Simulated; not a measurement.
# Bands of SrHfO₃ along high-symmetry lines

SrHfO₃ (space group P4mm, No. 99), a = 4.138 Å and c = 4.147 Å. The plot shows bands computed with LDA (a plane-wave cutoff of 420 eV and 6 × 6 × 6 k-points). Dots are the computed points. Zero is the top of the valence band.

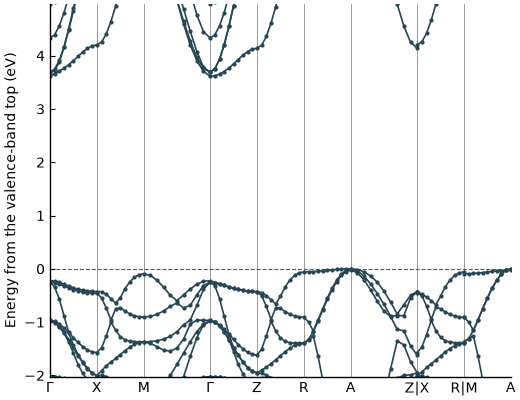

On the lines shown, the highest filled state is at A, the lowest empty one at Γ. The gap between them is 3.61 eV and indirect; the smallest vertical gap is 3.84 eV, at Γ. Gaps from LDA tend to fall short of measured ones, often by a third or more. Spin–orbit coupling is left out; with Hf in the crystal it would split and shift some of these bands, gaps included. Whether SrHfO₃ takes this structure at room conditions isn't tested here.

Measured cost: 7.1 s on 1 × NVIDIA H100 80GB HBM3 (shared by up to 6 runs) with 3 threads of AMD EPYC 7R13 (Zen 3), shared host (SCF and bands, LDA, SrHfO3, 5 atoms, k-mesh 6×6×6, cutoff 420 eV).
